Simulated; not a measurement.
# GaPNH (triplet): one geometry, many settings at a displaced geometry (v1)

What do other methods and options give for GaPNH (triplet) at this geometry, and how long do they take?

Computed with an electronic-structure code, Gaussian basis. Level: the settings change from run to run.

29 further runs of the same task are left out: 7 for a known fault of the program, 10 that didn't finish, 12 set aside as unsound or not needed.

### 1 The geometry

The geometry is a PBE0/def2-TZVP stationary point (not a proven minimum) with its atoms shifted at random (size 0.040 Å). No spin-orbit coupling is included. The filled d shell of Ga may be among the frozen orbitals whatever the setting's name suggests; the logs give the count.

4 atoms, charge 0, spin multiplicity 3.

Atoms are counted from 1 here; the program's logs count them from 0.

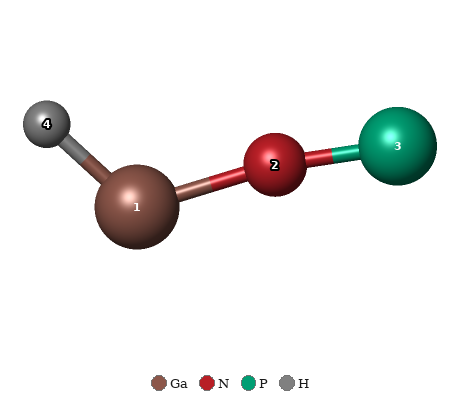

The structure; gallium brown, nitrogen red, phosphorus teal, hydrogen grey; atoms are numbered from 1 in the order of the file.

### 2 MP2 on UHF/STO-3G

The input, in.yaml:

```yaml
crystal:
  periodic: [false, false, false]
  atoms:
    - {symbol: Ga, position_ang: [0.002338, -0.381761, 1.075731]}
    - {symbol: N, position_ang: [0.001457, -0.208691, -0.746069]}
    - {symbol: P, position_ang: [0.049478, -0.284868, -2.312424]}
    - {symbol: H, position_ang: [-0.053272, 0.875320, 1.982763]}
basis:
  gaussian: {orbitals: STO-3G}
magnetization: {spin_polarized: true, initial_magnetization: 2}
correlation: {method: mp2, electrons: all}
accuracy: high
scf: {lower_state_search: off}
```

Started as:

```bash
$ dft run in.yaml --threads 1 --pin off --events-out ev --progress --plain --max-ram 2393MiB
```

Log:

```text
Functional definition: HF
  name "HF"
  cite "Fock, Z. Phys. 61, 126 (1930) doi:10.1007/BF01340294"
  parent pbe
  exchange = exact_x
  correlation = 0
these checks for a lower state are left out or cut short: stability, starts, cluster_reference, orbital_swaps, neighbouring_geometries, increment
508 factors; integrals over basis functions are off by at most 3.7e-9 eV
mean field evaluation 1: about -62367.3548 eV, gradient 1.4e1 eV
mean field evaluation 2: about -62367.4163 eV, gradient 1.4e1 eV
mean field evaluation 4: about -62369.6620 eV, gradient 4.0e0 eV
mean field evaluation 8: about -62368.9379 eV, gradient 4.9e0 eV
mean field evaluation 16: about -62373.9458 eV, gradient 2.5e-1 eV
mean field -62373.99913910 eV, -2292.2021897467 hartree, gradient 1.5e-8 eV, S^2 2.994530; 0 other end points of the search recorded, 0 dependent functions left out
reference -62373.99913910 eV, -2292.2021897467 hartree; 28, 26 occupied and 5, 7 virtual orbitals, 508 factors
second order -2.77783803 eV of doubles, -0.00000000 eV of singles
Total energy: -62376.77697713 eV, -2292.3042734114 hartree
Checks for a lower state left out: stability, starts, cluster_reference, orbital_swaps, neighbouring_geometries, increment
```

It took 0.54 s on 1 thread of Arm Neoverse V2, shared host.

From the report: ⟨S²⟩ of the determinant 2.995 (pure triplet: 2.00). The determinant is far from a pure spin state, so its energy mixes those of several spin states (harmless only where they are near-degenerate, as at dissociation).

### 3 CCSD(T) on UHF/cc-pVDZ

Edit in.yaml of step 2 so:

```diff
@@ -8,6 +8,5 @@
 basis:
-  gaussian: {orbitals: STO-3G}
+  gaussian: {orbitals: cc-pVDZ}
 magnetization: {spin_polarized: true, initial_magnetization: 2}
-correlation: {method: mp2, electrons: all}
-accuracy: high
-scf: {lower_state_search: off}
+correlation: {method: ccsd_t, electrons: outside_noble_gas}
+scf: {lower_state_search: full}
```

The command is unchanged.

Log:

```text
Functional definition: HF
  name "HF"
  cite "Fock, Z. Phys. 61, 126 (1930) doi:10.1007/BF01340294"
  parent pbe
  exchange = exact_x
  correlation = 0
694 factors; integrals over basis functions are off by at most 9.1e-4 eV
mean field evaluation 1: about -63097.5648 eV, gradient 2.3e1 eV
mean field evaluation 2: about -63097.5754 eV, gradient 2.3e1 eV
mean field evaluation 4: about -63100.9904 eV, gradient 3.7e0 eV
mean field evaluation 8: about -63101.4006 eV, gradient 6.3e-1 eV
mean field evaluation 16: about -63101.5325 eV, gradient 1.1e-1 eV
mean field evaluation 32: about -63101.3782 eV, gradient 6.1e-1 eV
mean field evaluation 64: about -63101.2474 eV, gradient 4.6e-1 eV
mean field evaluation 96: about -63101.2804 eV, gradient 3.1e-1 eV
mean field evaluation 128: about -63101.0199 eV, gradient 1.0e-1 eV
mean field evaluation 160: about -63098.4759 eV, gradient 3.4e0 eV
mean field evaluation 192: about -63096.5250 eV, gradient 2.6e0 eV
mean field evaluation 224: about -63101.5330 eV, gradient 2.4e-6 eV
mean field evaluation 256: about -63101.4954 eV, gradient 2.5e-1 eV
mean field evaluation 288: about -63101.5226 eV, gradient 2.2e-1 eV
mean field evaluation 320: about -63096.2522 eV, gradient 3.6e0 eV
mean field evaluation 352: about -63101.0193 eV, gradient 8.8e-3 eV
mean field evaluation 384: about -63098.7155 eV, gradient 1.0e1 eV
mean field evaluation 416: about -63099.5908 eV, gradient 1.9e0 eV
mean field evaluation 448: about -63099.1584 eV, gradient 4.5e-3 eV
mean field evaluation 480: about -63098.1490 eV, gradient 3.6e0 eV
mean field evaluation 512: about -63098.7629 eV, gradient 1.3e-1 eV
mean field evaluation 544: about -63098.3830 eV, gradient 3.0e-2 eV
mean field evaluation 576: about -63096.5784 eV, gradient 4.6e0 eV
mean field evaluation 608: about -63101.0193 eV, gradient 2.3e-2 eV
mean field evaluation 640: about -63098.7620 eV, gradient 9.2e-3 eV
mean field evaluation 672: about -63099.1584 eV, gradient 2.9e-4 eV
mean field evaluation 704: about -63099.4454 eV, gradient 2.0e0 eV
mean field evaluation 736: about -63100.5626 eV, gradient 3.1e0 eV
mean field evaluation 768: about -63096.7039 eV, gradient 1.4e0 eV
mean field evaluation 800: about -63098.7033 eV, gradient 1.4e-3 eV
mean field evaluation 832: about -63099.6906 eV, gradient 3.3e-3 eV
mean field evaluation 864: about -63096.7892 eV, gradient 7.4e-2 eV
mean field evaluation 896: about -63098.3679 eV, gradient 4.2e-2 eV
mean field -63101.53298863 eV, -2318.9385655768 hartree, gradient 2.8e-6 eV, S^2 2.377141; 24 other end points of the search recorded, 0 dependent functions left out
determinant -63101.53298863 eV, -2318.9385655768 hartree, with singles and doubles -63110.46021196 eV, -2319.2666349832 hartree
determinant -63101.03276284 eV, -2318.9201826180 hartree, with singles and doubles -63109.94667575 eV, -2319.2477628757 hartree
determinant -63101.01929485 eV, -2318.9196876787 hartree, with singles and doubles -63109.95461722 eV, -2319.2480547192 hartree
determinant -63099.69060037 eV, -2318.8708590571 hartree, with singles and doubles -63107.70444885 eV, -2319.1653625569 hartree
determinant -63099.34596770 eV, -2318.8581940400 hartree, with singles and doubles -63110.18297609 eV, -2319.2564467530 hartree
determinant -63099.15835776 eV, -2318.8512995019 hartree, with singles and doubles -63106.83843564 eV, -2319.1335371583 hartree
determinant -63098.76303385 eV, -2318.8367716163 hartree, with singles and doubles -63106.40102731 eV, -2319.1174626988 hartree
determinant -63098.70329642 eV, -2318.8345763062 hartree, with singles and doubles -63106.47793021 eV, -2319.1202888280 hartree
determinant -63098.38303939 eV, -2318.8228070776 hartree, with singles and doubles -63107.44975801 eV, -2319.1560028410 hartree
determinant -63098.38058889 eV, -2318.8227170231 hartree, with singles and doubles -63107.45825559 eV, -2319.1563151213 hartree
determinant -63101.53298863 eV, -2318.9385655768 hartree, with singles and doubles -63110.47523903 eV, -2319.2671872180 hartree
determinant -63101.03276284 eV, -2318.9201826180 hartree, with singles and doubles -63109.95215155 eV, -2319.2479641076 hartree
determinant -63101.01929485 eV, -2318.9196876787 hartree, with singles and doubles -63109.95467733 eV, -2319.2480569283 hartree
determinant -63099.34596770 eV, -2318.8581940400 hartree, with singles and doubles -63110.36447674 eV, -2319.2631167786 hartree
20 core orbitals not correlated: weight in the atoms' cores, before any rotation towards them, 0.929 or more for the frozen orbitals, at most 0.071 for the correlated occupied ones
reference -63101.53298863 eV, -2318.9385655768 hartree; 8, 6 occupied and 36, 38 virtual orbitals, 694 factors
second order -7.73411178 eV of doubles, -0.00000000 eV of singles
cycle   1  -8.94224790 eV  change    2.5e-6 eV  update   3.0e-6
perturbative correction -0.39989920 eV, -0.0146960245 hartree
Total energy: -63110.87513573 eV, -2319.2818831505 hartree
```

Wall time 46 s (1 thread of Arm Neoverse V2, shared host).

From the report: ⟨S²⟩ of the determinant 2.377 (pure triplet: 2.00); correlation -9.3421 eV; T1 0.066; largest double amplitude 0.09.

### 4 CCSD on UHF/STO-3G

Edit in.yaml of step 3 so:

```diff
@@ -8,5 +8,4 @@
 basis:
-  gaussian: {orbitals: cc-pVDZ}
+  gaussian: {orbitals: STO-3G}
 magnetization: {spin_polarized: true, initial_magnetization: 2}
-correlation: {method: ccsd_t, electrons: outside_noble_gas}
-scf: {lower_state_search: full}
+correlation: {method: ccsd, electrons: all}
```

Launched as before.

Log:

```text
Functional definition: HF
  name "HF"
  cite "Fock, Z. Phys. 61, 126 (1930) doi:10.1007/BF01340294"
  parent pbe
  exchange = exact_x
  correlation = 0
352 factors; integrals over basis functions are off by at most 4.1e-5 eV
mean field evaluation 1: about -62367.3702 eV, gradient 1.4e1 eV
mean field evaluation 2: about -62367.4126 eV, gradient 1.4e1 eV
mean field evaluation 4: about -62369.6611 eV, gradient 4.0e0 eV
mean field evaluation 8: about -62368.9362 eV, gradient 5.0e0 eV
mean field evaluation 16: about -62373.9441 eV, gradient 2.5e-1 eV
mean field evaluation 32: about -62370.2680 eV, gradient 8.1e0 eV
mean field evaluation 64: about -62371.9152 eV, gradient 4.3e0 eV
mean field evaluation 96: about -62373.8401 eV, gradient 1.4e0 eV
mean field evaluation 128: about -62373.9978 eV, gradient 2.1e-1 eV
mean field evaluation 160: about -62373.4833 eV, gradient 2.4e0 eV
mean field evaluation 192: about -62370.9926 eV, gradient 2.2e-1 eV
mean field evaluation 224: about -62372.0189 eV, gradient 3.3e-1 eV
mean field evaluation 256: about -62372.9568 eV, gradient 9.7e-1 eV
mean field evaluation 288: about -62371.9810 eV, gradient 7.3e-1 eV
mean field evaluation 320: about -62372.0349 eV, gradient 5.2e-1 eV
mean field evaluation 352: about -62373.1059 eV, gradient 1.8e-2 eV
mean field evaluation 384: about -62370.7196 eV, gradient 5.0e-1 eV
mean field evaluation 416: about -62370.6866 eV, gradient 1.5e-1 eV
mean field evaluation 448: about -62370.2337 eV, gradient 5.8e-1 eV
mean field evaluation 480: about -62363.7293 eV, gradient 1.2e1 eV
mean field evaluation 512: about -62372.7940 eV, gradient 2.3e0 eV
mean field evaluation 544: about -62373.0690 eV, gradient 5.9e-2 eV
mean field -62373.99891740 eV, -2292.2021815995 hartree, gradient 2.2e-6 eV, S^2 2.994524; 17 other end points of the search recorded, 0 dependent functions left out
determinant -62373.99891740 eV, -2292.2021815995 hartree, with singles and doubles -62378.36155852 eV, -2292.3625057036 hartree
determinant -62373.10663154 eV, -2292.1693906990 hartree, with singles and doubles -62378.45440096 eV, -2292.3659176003 hartree
determinant -62373.01935943 eV, -2292.1661835081 hartree, with singles and doubles -62378.16023410 eV, -2292.3551071675 hartree
determinant -62372.08455532 eV, -2292.1318300906 hartree, with singles and doubles -62376.92704090 eV, -2292.3097881534 hartree
determinant -62371.83667053 eV, -2292.1227204925 hartree, with singles and doubles -62376.20441702 eV, -2292.2832322154 hartree
determinant -62370.98352555 eV, -2292.0913679928 hartree, with singles and doubles -62375.77728077 eV, -2292.2675352480 hartree
determinant -62373.99891740 eV, -2292.2021815995 hartree, with singles and doubles -62378.44999916 eV, -2292.3657558370 hartree
determinant -62373.10663154 eV, -2292.1693906990 hartree, with singles and doubles -62378.49000566 eV, -2292.3672260488 hartree
determinant -62373.01935943 eV, -2292.1661835081 hartree, with singles and doubles -62378.31622665 eV, -2292.3608397881 hartree
reference -62373.10663154 eV, -2292.1693906991 hartree; 28, 26 occupied and 5, 7 virtual orbitals, 352 factors
second order -3.89251595 eV of doubles, -0.00000000 eV of singles
cycle   1  -5.38337397 eV  change    1.5e-7 eV  update   1.9e-5
WARN: the results are in doubt because among natural orbitals full CI differs from the method by -0.103 eV
Total energy: -62378.49000551 eV, -2292.3672260435 hartree
In doubt: among natural orbitals full CI differs from the method by -0.103 eV
```

It took 39 s on 1 thread of Arm Neoverse V2, shared host.

From the report: ⟨S²⟩ of the determinant 2.617 (pure triplet: 2.00); correlation -5.3834 eV; T1 0.048; largest double amplitude 0.17. The determinant is far from a pure spin state, so its energy mixes those of several spin states (harmless only where they are near-degenerate, as at dissociation). The program marks this result as in doubt; its last lines say why.

### 5 The runs in one table

Where basis and cores are those of an earlier RCCSDT(Q)/cc-pVDZ run (-63110.9749 eV), and the state is the same kind, the miss against it is given. † marks a result that the program doubts.

```tsv
level	correlated	functions	energy (eV)	from RCCSDT(Q) (meV)	time
MP2 on UHF/STO-3G	all	33	-62376.7770		0.54 s
CCSD(T) on UHF/cc-pVDZ	outside noble gas	64	-63110.8751	99.8	46 s
CCSD on UHF/STO-3G †	all	33	-62378.4900		39 s
```

### 6 Summary of results

| quantity | value |
| --- | --- |
| runs | 3 |
| quickest | MP2 on UHF/STO-3G, 0.54 s |
| slowest | CCSD(T) on UHF/cc-pVDZ, 46 s |

In words: Total energies in different bases, with other cores or another treatment of relativity can't be set against each other. CCSD(T) on UHF/cc-pVDZ took 84 times as long as MP2 on UHF/STO-3G; the jobs differ in more than the method.
